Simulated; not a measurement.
## Electronic structure of TiAl in real space

Input file:

```
crystal:
  lattice:
    - [2.8217852552, 0.0, 0.0]
    - [0.0, 2.8217852552, 0.0]
    - [0.0, 0.0, 4.0766621385]
  atoms:
    - { symbol: Ti, position: [0.0083898816, 0.0, 0.0151404889] }
    - { symbol: Al, position: [0.4851158057, 0.5, 0.4731397903] }
basis:
  ecutwfc: 520.0
kpoints:
  mp_grid: { grid: [16, 16, 12] }
hamiltonian:
  xc: pbe
  pseudopotentials: { kind: paw, paw: { folder: soft_1 } }
scf:
  occupations: { method: gaussian, width: 0.15 }
output:
  forces: true
  stress: true
  eigenvalues: true
  write_density: true
  write_potential: true
  elf: true
  volumetric_format: npy
```

Launched as:

```sh
dft run input.yaml --threads 1 --pin off --max-ram 2048MiB --backend cpu --events-out ev --progress --plain --runs-dir out
```

Below, planes, directions and counts refer to the conventional cell (a = 2.82 Å, b = 2.82 Å, c = 4.08 Å, α = 90.00°, β = 90.00°, γ = 90.00°).

Space group Pm; not relaxed (largest force 1.1 eV/Å); computed without spin polarisation; PAW files of the earlier set (soft_1).

Level of theory: DFT PBE, scalar-relativistic, plane waves, PAW.

The density is the valence pseudo-density of a PAW calculation; it isn't the true density close to the nuclei.

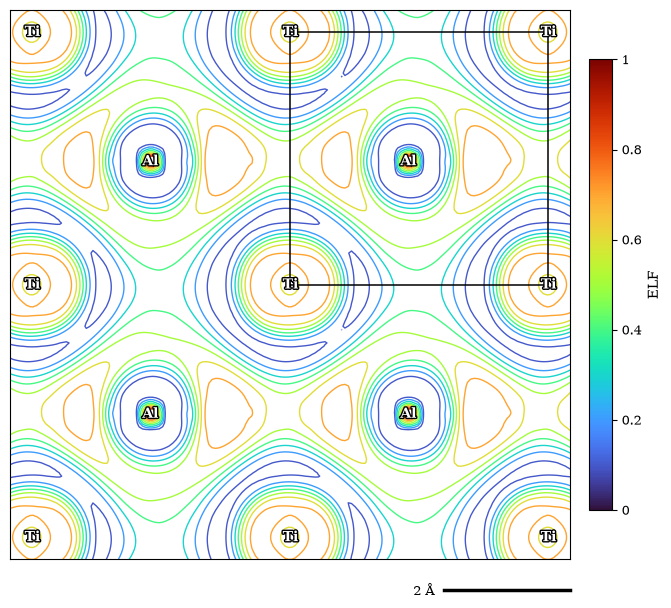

Figure 1. Electron localisation function on the (11̄0) plane of the conventional cell.

**Interpret the plot.**

The section cuts through Ti and Al sites.
Ti–Al (2.70 Å): the ELF is about 0.35 at the midpoint.
Ti–Al (2.77 Å): the ELF is about 0.35 at the midpoint.
Ti–Al (2.95 Å): the ELF is about 0.40 at the midpoint.
Ti–Al (3.01 Å): the ELF is about 0.40 at the midpoint.
The features right at Ti lie inside the PAW spheres, where the map follows smoothed inner orbitals and isn't to be read closely.

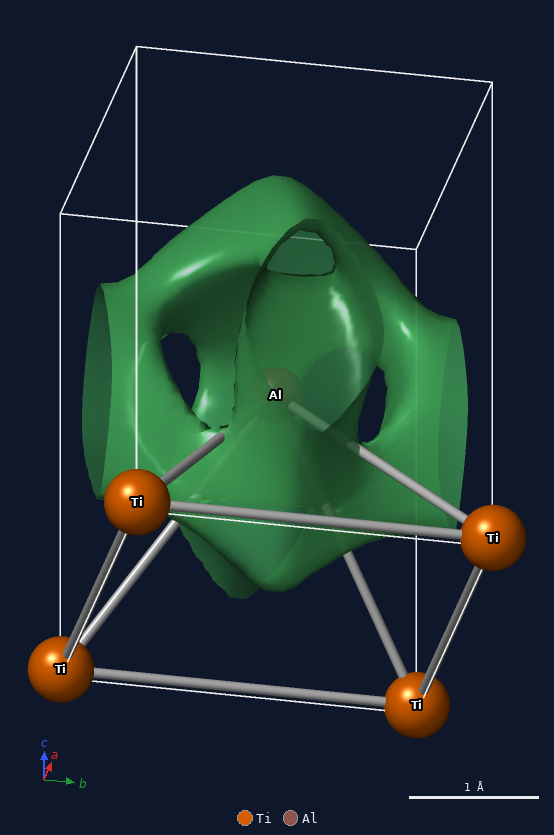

Figure 2. Isosurface of the ELF at 0.6 (green), seen at an oblique angle. Only the valence region is drawn (cores and ρ < 0.01 e/Å³ removed). Sticks mark near contacts.

**Identify the bonds, lone pairs and shells in this picture.**

At this value the surface marks out sheets that run through the cell in two directions, counted in one cell of 2 atoms. Any copies at cell faces, edges or corners count once. Along the contacts the grid gives the following. Al–Al (2.82 Å): the ELF peaks at about 0.75 between the atoms.

**Metal or insulator at this level of theory?**

It is metallic or semimetallic at this level of theory: no gap opens.

Run time: the PBE single point behind this (2 atoms in its input) took 26 s of wall time on one thread of Intel Xeon 6975P-C (Granite Rapids), with a peak memory of 0.86 GiB. The host was shared with other jobs. The program was a development build.
